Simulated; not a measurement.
# How Mo expands on heating

Mo (space group Im3̄m, No. 229), with a = 3.130 Å. Computed with PBEsol phonons from the program in the quasi-harmonic approximation.

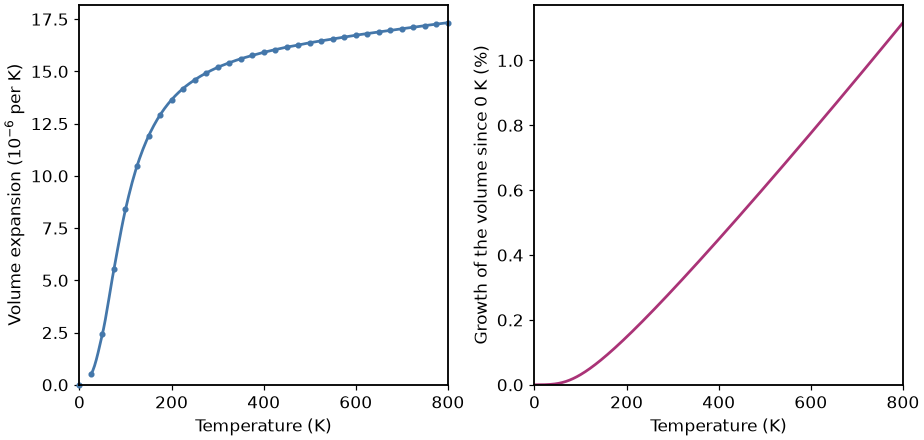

At 300 K the volume grows by 15.2 × 10⁻⁶ per kelvin, which is 5.1 × 10⁻⁶ for a length. From 0 to 800 K the volume grows by 1.12 % in all. These are quasi-harmonic values: phonons at several volumes, no other anharmonic effects.

Measured cost: 65 s on 8 threads of Arm Neoverse V2, shared host (DFPT phonons, PBEsol, Mo, 1 atom, k-mesh 20×20×20, cutoff 420 eV, q-mesh 4×4×4).
